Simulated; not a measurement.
# Al2O3 (R-3c), small polaron or free hole, part 2 of 3

Question: is an added hole in Al2O3 (R-3c) a free carrier or a small polaron? The trial puts it on a pair of O atoms pulled together. The model is a cell of 80 host atoms; several levels of theory are compared, with their cost.

Plane-wave PAW DFT, PBE+U; relaxation of all atoms of a supercell at fixed charge in a uniform background.

So far: Starting point; Relaxation with the hole, PBE+U (8 eV).

**2. Relaxation with the hole, PBE+U (8 eV) (continued)**

Relaxation path:

| step | energy less that of the first step (eV) | largest force component (eV/Å) |
| --- | --- | --- |
| 1 | 0.0000 | 2.8743 |
| 2 | -1.1019 | 2.5518 |
| 3 | -1.8267 | 1.2017 |
| 4 | -2.2031 | 0.8730 |
| 5 | -2.4044 | 0.7225 |
| 6 | -2.4643 | 0.1158 |
| 7 | -2.4714 | 0.0886 |
| 8 | -2.3238 | 0.7841 |
| 9 | -2.4754 | 0.0454 |
| 10 | -2.4762 | 0.0362 |
| 11 | -2.4667 | 0.1800 |
| 12 | -2.4767 | 0.0162 |

Relaxation steps 8, 11 were tried and not accepted.

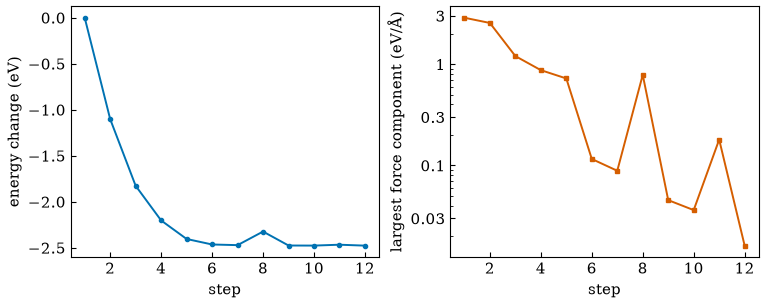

Energy and largest force along the relaxation.

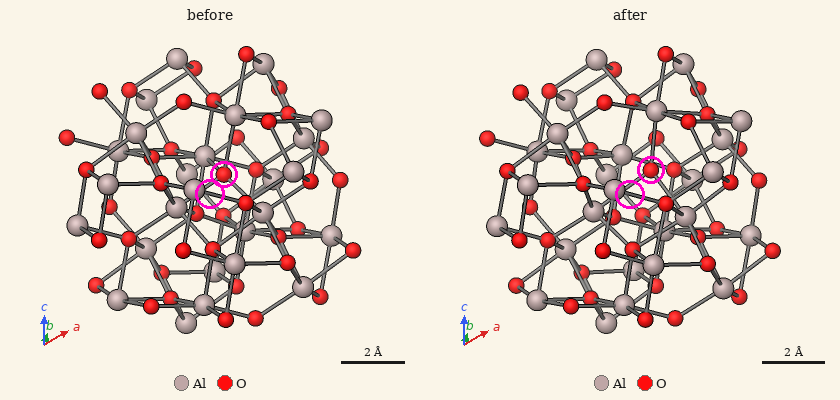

Before and after: the atoms that start within 5 Å of the centre. O80, which moves most, is ringed if it is among them. A ring with no atom in it marks the empty centre.

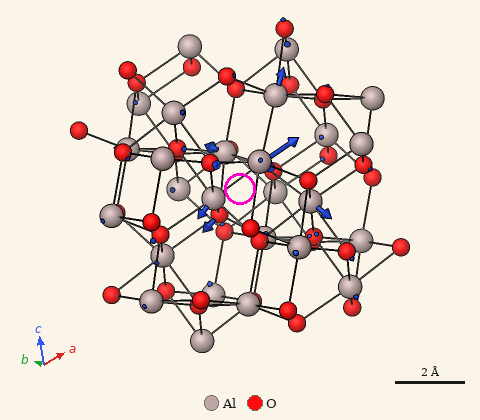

Displacements in the relaxation from the typed sites near the centre, exaggerated; the longest in the cell stands for 0.39 Å. A ring marks the centre wherever it is empty.

The atoms that moved most (Å, from the sites as typed, ahead of the random displacement):

```csv
atom,dx,dy,dz,length
O80,0.374,-0.100,-0.011,0.387
Al62,0.099,0.113,-0.093,0.177
Al71,0.095,-0.110,0.093,0.172
O49,-0.150,0.068,-0.027,0.167
Al54,-0.119,-0.047,0.093,0.158
Al53,-0.111,0.046,-0.085,0.148
O58,0.017,-0.073,-0.070,0.103
O77,0.016,0.070,0.067,0.098
```

The moves above count from the input, in which the atoms at the trial site were already displaced.

The atoms nearest to the centre after the run:

```
atom  distance (Å)
 O49         1.241
 O80         1.454
Al53         1.618
Al54         1.662
 O16         2.173
 O58         2.291
Al41         2.294
 O45         2.376
```

Largest moments: 0.79 μB on O80, 0.01 μB on O58 and 0.01 μB on O77. The sizes of the moments in the atoms' spheres add to about 0.9 μB, shared by 1.2 atoms in effect, 100 % of it within 3.2 Å of the largest: the carrier is localised at or next to the trial site.

**3. The states that it is compared with**

Its energy has a meaning only beside the cell without the carrier and the carrier left in the undistorted cell, under the same functional.

Times on 8 threads of Arm Neoverse V2, shared host:

| charge | start | kind | largest moment on one atom (μB) | time |
| --- | --- | --- | --- | --- |
| 0 | ideal sites | relaxation | - | 13 s |
| +1 | the relaxed neutral cell | single point | 0.02 | 8.9 s |

Distances from O80, which holds the largest moment, without and with the hole:

```csv
atom,without (Å),with (Å),change (Å)
Al71,1.87,1.96,0.09
Al62,1.87,1.95,0.08
Al53,2.00,2.28,0.28
Al54,2.00,2.30,0.30
```

Among the unlike neighbours of O80, the distance changes most, or as much as any, to Al54, from 2.00 to 2.30 Å.

**4. States in the gap, PBE+U (8 eV)**

A single point on the relaxed atoms asks for the levels and how far each is spread.

Contents of qp1_M1_trap.U8/input.yaml:

```yaml
crystal:
  checkpoint: "../qp1_M1_trap.U8relax.run"
  host: checkpoint
total_charge: 1
basis:
  ecutwfc: 420
  xc_grid: 2
hamiltonian:
  xc: pbe
  hubbard: { sites: [{ species: O, l: p, u_eff: 8.0 }] }
kpoints:
  mp_grid: { grid: [1, 1, 1] }
magnetization:
  spin_polarized: true
  initial_magnetization: 1
  spin_locking: { lock_magnetization: hard }
scf:
  occupations: { method: fixed }
  max_iter: 60
output:
  forces: true
  charged_corrections:
    epsilon: [3.3, 3.3, 3.26]
    static_epsilon: [9.72, 9.72, 11.81]
    defect_position: [0.701541, 0.125, 0.548459]
  eigenvalues: true
  eigenstates: { localisation: true }
  populations: true
  efg: {}
  write_density: true
  write_potential: true
  volumetric_format: npy
checkpoint:
  read: "../qp1_M1_trap.U8relax.run"
  write: "../qp1_M1_trap.U8.run"
  compress: false
  write_wavefunctions: true
  write_every: 100000
```

Launch:

```bash
$ dft run input.yaml --threads 8 --pin off --max-ram 17899MiB --backend cpu --events-out ev --progress --plain --runs-dir out
```

Numbers of over 12 decimals in the logs are rounded to 6 here.

The log of the run:

```text
[...]
crystal.checkpoint: the structure is that of <dir>, a `relax` run, at its step 12: its result, under pbe at a charge of 1 e; 80 atoms read, 2 with a starting moment; crystal.structure_sha256 for this input is
[...]
Crystal: 80 atoms, lattice volume = 700.849 Å³
Basis set: ecut = 420 eV, 13757 PW (Γ), exchange–correlation on 144×144×144 points (8 copies of the dense FFT grid, shifted against one another)
Bands: 272, of which v1, the nominal top of the filled ones, is band 192 counted from 1 (191 counted from 0)
Symmetry: 1 space group operations
[...]
k-points: 1
[...]
Stability of the state it starts from, as read at its close in the collinear treatment: not read negative (Ritz values of 1 − χ₀K, real part plus size of imaginary part, from 0.087 to 0.13, by its mixing steps under no symmetry); [...]
Starting moments: Σ|m| = 1 μB on 2 of 80 sites; this step starts from the density that it was given
[...]
SCF iter   1: F=—  HF=-44431.978949 eV  |F-HF|=—  |Δ(HF+E_count)|=         —  Δρ=7.70e-7 (↑7.28e-7 ↓7.70e-7)  dr2=1.04e-8  dr2_m=1.64e-10  M=1.000 μB ∫|m|=1.074 μB  β_m=0.30  ethr=8.59e-12  ⟨swp⟩=3.5  Hψ=1277  notcnv=0
[...]
SCF iter   2: F=-44431.978949 eV  HF=-44431.978949 eV  |F-HF|=4.51e-10  |Δ(HF+E_count)|=   1.04e-9  Δρ=4.21e-7 (↑3.32e-7 ↓4.21e-7)  dr2=2.62e-9  dr2_m=1.35e-10  M=1.000 μB ∫|m|=1.074 μB  ethr=2.72e-12  ⟨swp⟩=6.0  Hψ=2296  notcnv=0
SCF 1 converged in 2 iterations: F = -44431.978949 eV  dr2 = 2.62e-9
[...]
SCF converged after 2 iterations
[...]
atom  49  O  V_zz =    -3.894515   η = 0.4596   by run symmetry: allowed
[...]
atom  53  Al V_zz =    +2.026007   η = 0.4818   by run symmetry: allowed
[...]
atom  54  Al V_zz =    +2.087882   η = 0.4642   by run symmetry: allowed
[...]
atom  58  O  V_zz =    -3.721116   η = 0.6988   by run symmetry: allowed
[...]
atom  62  Al V_zz =    +1.012816   η = 0.9403   by run symmetry: allowed
[...]
atom  80  O  V_zz =   +27.441713   η = 0.1639   by run symmetry: allowed
[...]
F Makov-Payne    = n/a  (the rows are of the electrons' constant alone; dft place-levels tells what screens the charge)
[...]
--- Band table (eV) ---
[...]
Occupation matrices written to <dir>
--- Löwdin populations: 80 sites ---
  site symbol       q [e]    m [muB]
     0     Al      1.5552    -0.0000
     1     Al      1.5570    -0.0001
[...]
15      O      6.8848    -0.0003
[...]
40     Al      1.5627    -0.0005
[...]
44      O      6.8847     0.0025
    45      O      6.8868     0.0038
[...]
48      O      6.8848     0.0002
  [... 3 atoms left out ...]
    52     Al      1.5424    -0.0034
    53     Al      1.5402    -0.0028
  [... 3 atoms left out ...]
    57      O      6.8863     0.0147
  [... 3 atoms left out ...]
    61     Al      1.5704    -0.0097
  [... 17 atoms left out ...]
    79      O      6.3742     0.9686
  spilling = 0.007992 (of n_electrons = 383.000000)
[key lines of the parts left out:]
Magnetization: 1.0000 μB (192.0000 up, 191.0000 down)
Free energy (F): -44431.978949 eV
Fermi energy:    5.190949 (↑ 5.190949, ↓ 5.190943) eV
```

Run time: 8.3 s. Hardware: 8 threads of Arm Neoverse V2, shared host; peak memory 1.4 GiB.

States next to the filling edge at the first k-point, on the run's own zero (eigenstates.tsv). The participation number counts the atoms that a state is spread over, of 80; bands count from 0.

```csv
spin,band,energy (eV),occupation,participation,largest share on,share
down,185,4.871,1.00,28.2,O76,0.06
down,186,4.872,1.00,24.9,O5,0.08
down,187,4.889,1.00,32.0,O67,0.06
down,188,5.090,1.00,50.4,O9,0.03
down,189,5.112,1.00,49.3,O50,0.03
down,190,5.191,1.00,49.5,O5,0.03
down,191,9.771,0.00,1.6,O80,0.79
down,192,13.548,0.00,79.1,Al54,0.02
down,193,15.686,0.00,55.6,O80,0.04
down,194,15.762,0.00,62.5,Al54,0.02
down,195,16.137,0.00,31.9,Al54,0.09
up,186,4.867,1.00,28.6,O38,0.07
up,187,4.869,1.00,24.8,O79,0.09
up,188,4.881,1.00,32.7,O30,0.06
up,189,5.088,1.00,49.7,O9,0.03
up,190,5.102,1.00,48.5,O50,0.03
up,191,5.191,1.00,49.8,O30,0.03
up,192,13.528,0.00,78.6,O80,0.02
up,193,15.628,0.00,47.3,O80,0.07
up,194,15.691,0.00,58.3,Al53,0.04
up,195,16.075,0.00,38.0,Al54,0.08
up,196,16.301,0.00,47.0,Al53,0.05
```

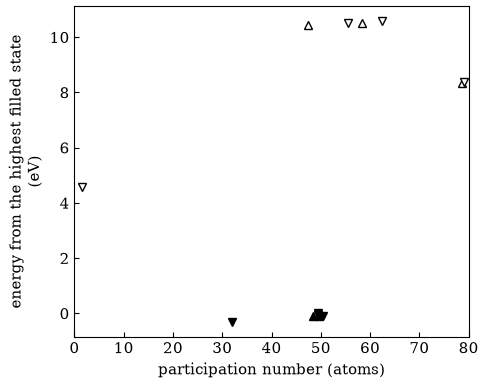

States next to the filling edge at the first k-point: energy against spread. Filled marks are occupied, open marks empty; triangles up and down are the spins.

Under PBE+U (8 eV) at the zone centre alone, the highest filled state is spin up, spread over 50 of 80 atoms, and the lowest empty one, 4.58 eV above it, is spin down, spread over 2 of 80 atoms.

Löwdin populations of the atoms near the centre, and their excess over far atoms of the same element, which can also hold differences between inequivalent host sites (the log counts sites from 0):

| atom | distance from the centre (Å) | electrons | excess |
| --- | --- | --- | --- |
| O49 | 1.24 | 6.885 | -0.002 |
| O80 | 1.45 | 6.374 | -0.513 |
| Al53 | 1.62 | 1.542 | -0.016 |
| Al54 | 1.66 | 1.540 | -0.018 |
| O16 | 2.17 | 6.885 | -0.002 |
| O58 | 2.29 | 6.886 | -0.001 |
| Al41 | 2.29 | 1.563 | 0.004 |
| O45 | 2.38 | 6.885 | -0.002 |

The largest moments in the atoms' spheres: O80 0.79, O58 0.01, O77 0.01, O78 0.01, O37 0.01, O46 0.00 μB.

Contact couplings A = (2/3) μ0 ge μB gN μN ρs / (2S h), for each element's most abundant magnetic isotope:

| atom | isotope | distance from the centre (Å) | contact spin density (e/Å³) | A (MHz) |
| --- | --- | --- | --- | --- |
| O80 | 17O | 1.45 | 0.451 | -40.6 |
| Al62 | 27Al | 2.49 | -0.0766 | -13.2 |
| Al71 | 27Al | 3.16 | -0.0758 | -13.1 |
| Al54 | 27Al | 1.66 | -0.0474 | -8.2 |
| Al53 | 27Al | 1.62 | -0.0447 | -7.7 |
| O77 | 17O | 2.99 | 0.0491 | -4.4 |
| O58 | 17O | 2.29 | 0.0478 | -4.3 |
| O78 | 17O | 3.57 | 0.0289 | -2.6 |
| O37 | 17O | 3.61 | 0.0239 | -2.1 |
| O16 | 17O | 2.17 | -0.0104 | 0.9 |

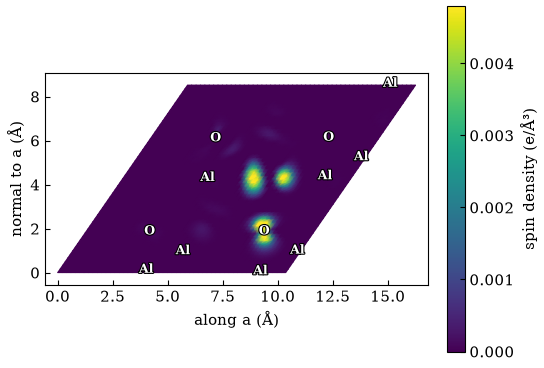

Spin density in the ac plane at fractional y = 0.125, through the centre, with atoms of Al and O within 0.45 Å of it.

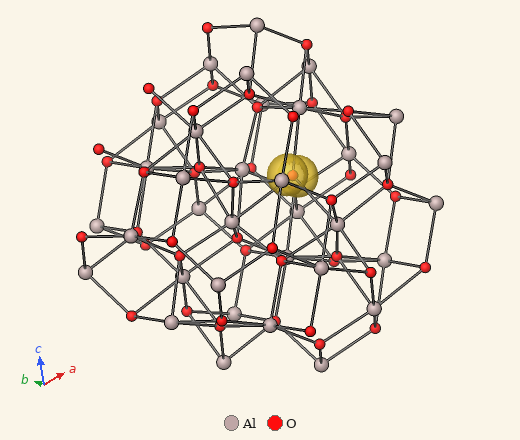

Surface of spin density = 0.13 e/Å³, which holds about 70 % of the integral of its size. Atoms within 5.5 Å of the centre are drawn.

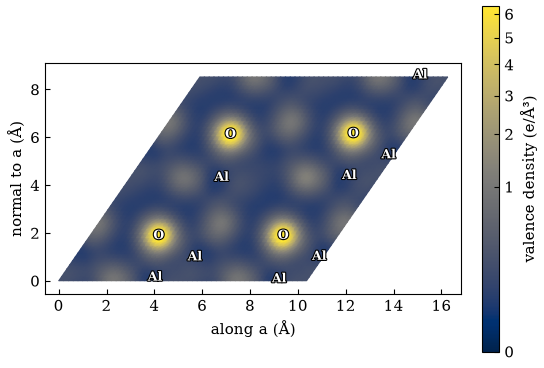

Valence density in the ac plane at fractional y = 0.125, through the centre, with atoms of Al and O within 0.45 Å of it. It is the smooth field of the valence electrons, not physical close to the nuclei. The colour scale is stretched toward low values.

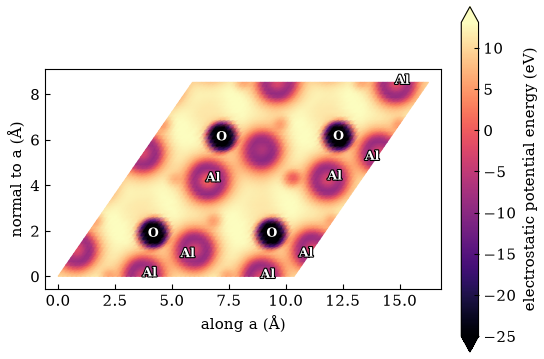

Electrostatic potential energy in the ac plane at fractional y = 0.125, through the centre, with atoms of Al and O within 0.45 Å of it. With pseudopotentials it is smooth inside the atoms' cores, unlike the true potential.

Uncorrected and at zero smearing, the relaxed cell lies 1.51 eV below the carrier in the undistorted cell.

**5. Placing the level against the band edges**

A charged cell interacts with its images and has another zero of potential than the host, so place-levels corrects and aligns it with a run of the defect-free crystal.

Contents of levels.U8.yaml:

```yaml
host:
  run: host.U8.run
states: [qp1_M1_trap.U8.run, q0_ideal.U8.run]
geometry_from:
  qp1_M1_trap.U8.run: qp1_M1_trap.U8relax.run
  q0_ideal.U8.run: q0_ideal.U8relax.run
  host.U8.run: host.U8relax.run
chemical_potentials: {}
```

Launch:

```bash
$ dft place-levels levels.U8.yaml -- --threads 8 --pin off --max-ram 17899MiB
```

The log of the run:

```text
(+1/0) 1.374 eV above the valence edge, 6.991 eV under the conduction edge
formation energy of charge +1: -1.374 eV with the Fermi level at the valence edge
formation energy of charge 0: -0.000 eV with the Fermi level at the valence edge
  edges by pbe, gap 8.365 eV; the host is sampled to repeats of 9.62 Å
  the defect's cells are sampled to repeats of 9.62 Å, like sampling
  charge +1: -44431.7689 eV with its correction of +0.210 eV, at epsilon [9.72, 9.72, 11.81], aligned at sites: -0.0157 eV, mean over 26 atomic sites at or beyond 4.81 Å from the defect at [0.7015, 0.1250, 0.5485], with +0.000000 for the charge's moments and [...]
  charge +1: by its spins about the atoms it stands at 0.800 0.949 0.625, with an rms radius of about 1.4 Å (0.8 0.8 0.8 Å across the planes of the cell's vectors)
  charge 0: +0.000 eV for its dipole among its images, +0.000 omitted
  of states[0] (qp1_M1_trap.U8.run): its only k-point is the zone centre, where a defect's energies can be off by tenths of an eV or more: see "From the zone centre to a mesh" in the quickstart; [...]
  of states[1] (q0_ideal.U8.run): its only k-point is the zone centre, where a defect's energies can be off by tenths of an eV or more: see "From the zone centre to a mesh" in the quickstart
```

The job ended after 0.15 s (8 threads).

Counted from the neutral cell, this state lies 1.37 eV below a free hole at the valence top.

**6. Koopmans check**

With the atoms held, the hole is filled again. If the energy is linear in the filling of the trapped state, its one-particle level equals the difference of the two total energies; the miss tells whether the cure for self-interaction is too weak or too strong.

Contents of vertical.U8.yaml:

```yaml
host:
  run: host.U8.run
states: [qp1_M1_trap.U8.run, q0_ideal.U8.run]
geometry_from:
  qp1_M1_trap.U8.run: qp1_M1_trap.U8relax.run
  q0_ideal.U8.run: q0_ideal.U8relax.run
  host.U8.run: host.U8relax.run
  qp1_M1_trap.U8.at_q0.run: qp1_M1_trap.U8relax.run
chemical_potentials: {}
epsilon: [3.3, 3.3, 3.26]
static_epsilon: [9.72, 9.72, 11.81]
vertical:
  - { from: qp1_M1_trap.U8.run, to: qp1_M1_trap.U8.at_q0.run, alignment: { sites: { defect_position: [0.701541, 0.125, 0.548459] } } }
```

Launch:

```bash
$ dft place-levels vertical.U8.yaml -- --threads 8 --pin off --max-ram 17899MiB
```

The log of the run:

```text
[...]
(+1/0) 1.374 eV above the valence edge, 6.991 eV under the conduction edge
formation energy of charge +1: -1.374 eV with the Fermi level at the valence edge
formation energy of charge 0: -0.000 eV with the Fermi level at the valence edge
vertical +1 to 0: -4.850 eV against the conduction edge, +3.515 eV against the valence edge
  from vertical[0].from (qp1_M1_trap.U8.run) to vertical[0].to (qp1_M1_trap.U8.at_q0.run): correction +0.288 eV (with -0.000 eV of the moments' energy among images, +0.023 omitted), at epsilon [3.3, 3.3, 3.26], the first's at [9.72, 9.72, 11.81]; [...]
  one-particle level at charge +1: +4.132 eV over the valence edge, correction -0.442 eV
  of that level: its mesh has one k-point along a cell vector, or a list of points, so that it can be tenths of an eV off: output.eigenstates.nscf_kmesh removes part of the error, and two divisions an axis in kpoints.mp_grid remove most of it
  one-particle level at charge 0: +2.992 eV over the valence edge, correction +1.017 eV
[...]
edges by pbe, gap 8.365 eV; the host is sampled to repeats of 9.62 Å
  the defect's cells are sampled to repeats of 9.62 Å, like sampling
[...]
charge +1: by its potential at epsilon [3.3, 3.3, 3.26] it stands at 0.795 0.954 0.625, with an rms radius of about 0.0 Å (0.0 0.0 0.0 Å across the planes of the cell's vectors)
  charge 0: +0.000 eV for its dipole among its images, +0.000 omitted
[...]
of vertical[0].from (qp1_M1_trap.U8.run): its only k-point is the zone centre, where a defect's energies can be off by tenths of an eV or more: see "From the zone centre to a mesh" in the quickstart; [...]
  of vertical[0].to (qp1_M1_trap.U8.at_q0.run): its only k-point is the zone centre, where a defect's energies can be off by tenths of an eV or more: see "From the zone centre to a mesh" in the quickstart; [...]
```

Run time: 0.25 s. Hardware: 8 threads.

For the trial state:

| vertical level from total energies (eV) | its correction (eV) | one-particle level at charge +1 (eV) | at charge 0 (eV) |
| --- | --- | --- | --- |
| 3.52 | 0.29 | 4.13 | 2.99 |

All above the valence top and corrected for the images. The level at charge +1 misses the vertical level by 0.62 eV, less than the image corrections that enter it (-0.44 eV on the one-particle level, 0.29 eV on the vertical one), so the test is rough.

**7. Relaxing again with PBE+U (7 eV)**

U goes from 8.0 to 7.0 eV, from the same distorted start, to see how the trapping follows it.

Contents of qp1_M1_trap.U7relax/input.yaml:

```yaml
crystal:
  lattice:
    - [4.80856007, 2.77622345, 8.74991451]
    - [-4.80856007, 2.77622345, 8.74991451]
    - [0.0, -5.5524469, 8.74991451]
  atoms:
    - { symbol: Al, position: [0.323938, 0.323938, 0.323938] }
    - { symbol: Al, position: [0.426062, 0.426062, 0.426062] }
[... 13 atom lines left out ...]
    - { symbol: O, position: [0.471918, 0.125, 0.778082] }
[... 24 atom lines left out ...]
    - { symbol: Al, position: [0.823938, 0.323938, 0.323938] }
[... 7 atom lines left out ...]
    - { symbol: O, position: [0.636941, 0.254254, 0.483804], spin: 0.5 }
[... 3 atom lines left out ...]
    - { symbol: Al, position: [0.573938, 0.073938, 0.573938] }
    - { symbol: Al, position: [0.676062, 0.176062, 0.676062] }
[... 25 atom lines left out ...]
    - { symbol: O, position: [0.766141, 0.995746, 0.613113], spin: 0.5 }
  host:
    repeats: [2, 2, 2]
    atoms:
      - { symbol: Al, position: [0.647875, 0.647875, 0.647875] }
      - { symbol: Al, position: [0.852125, 0.852125, 0.852125] }
      # ... 8 more atoms of the perfect host
total_charge: 1
basis:
  ecutwfc: 420
  xc_grid: 2
hamiltonian:
  xc: pbe
  hubbard: { sites: [{ species: O, l: p, u_eff: 7.0 }] }
kpoints:
  mp_grid: { grid: [1, 1, 1] }
magnetization:
  spin_polarized: true
  initial_magnetization: 1
  spin_locking: { lock_magnetization: hard }
scf:
  occupations: { method: fixed }
  max_iter: 60
output:
  forces: true
  charged_corrections:
    epsilon: [3.3, 3.3, 3.26]
    static_epsilon: [9.72, 9.72, 11.81]
    defect_position: [0.701541, 0.125, 0.548459]
relax:
  f_tol: 0.02
  max_steps: 60
  random_displacement: { amplitude: 0.02, seed: 305 }
checkpoint:
  write: "../qp1_M1_trap.U7relax.run"
  compress: false
  write_wavefunctions: true
  write_every: 100000
```

Launch:

```bash
$ dft run input.yaml --threads 8 --pin off --max-ram 17899MiB --backend cpu --events-out ev --progress --plain --runs-dir out
```

It took 2.3 min on 8 threads; peak memory 1.5 GiB; 17 min of CPU time.

The relaxation took 17 steps and gained 2.22 eV from the distorted start.

From the single point at the end of this step. Largest moments: 0.78 μB on O80, 0.02 μB on O58 and 0.02 μB on O77. The sizes of the moments in the atoms' spheres add to about 0.9 μB, shared by 1.2 atoms in effect, 99 % of it within 3.2 Å of the largest: the carrier is localised at or next to the trial site.

The energy against the free carrier goes from -1.37 eV (PBE+U (8 eV)) to -1.01 eV, and the gap from 8.37 to 8.03 eV.

(Part 2 of 3 ends here.)

[Logs are printed without paths, hosts, clocks, repeated set-up lines and the standing remarks that a program may print on its own settings, such as how far it seeks lower states.]

[Hosts, paths, dates, database ids (printed as entryN), source tags and the programs' standing remarks are cut or masked in the printed files.]

[For some hosts the program warned that the k-mesh of the response run may be too coarse for force constants and the static dielectric constant; such warnings are not shown here.]
